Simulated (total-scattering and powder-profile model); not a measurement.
# NaF on a powder diffractometer, simulated

Villiaumite (NaF) in the cubic space group Fm3̄m, a = 4.640 Å. The scan is simulated, not measured: kinematic lines for Cu Kα₁ and Kα₂ radiation, an instrument's peak width, crystallites of 60 nm, a background and counting noise; each point is the mean of ten steps.

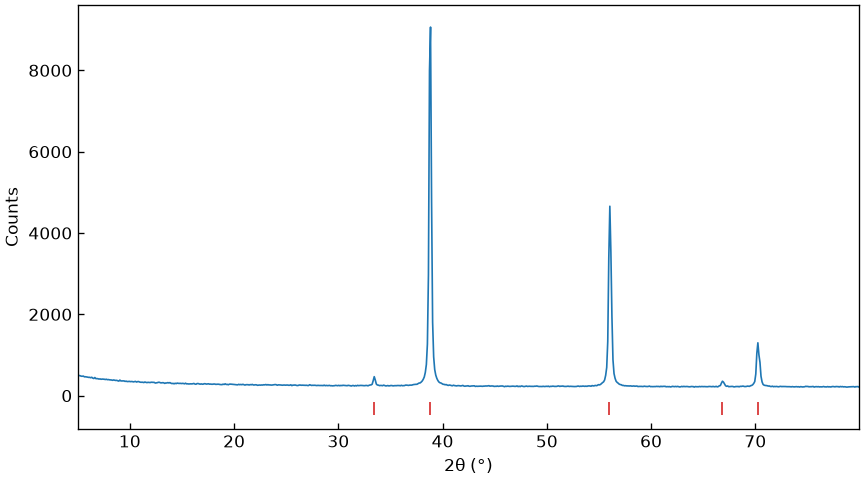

The ticks mark the lines that reach 0.4 % of the strongest; all three that reach 3 % of the strongest form maxima of their own. The highest peak, at 38.80°, is (200) with d = 2.320 Å. Kα₂ sets a second peak of half the height beside each line, 0.20° higher for (222) at 70.2°, where a line is 0.20° wide.
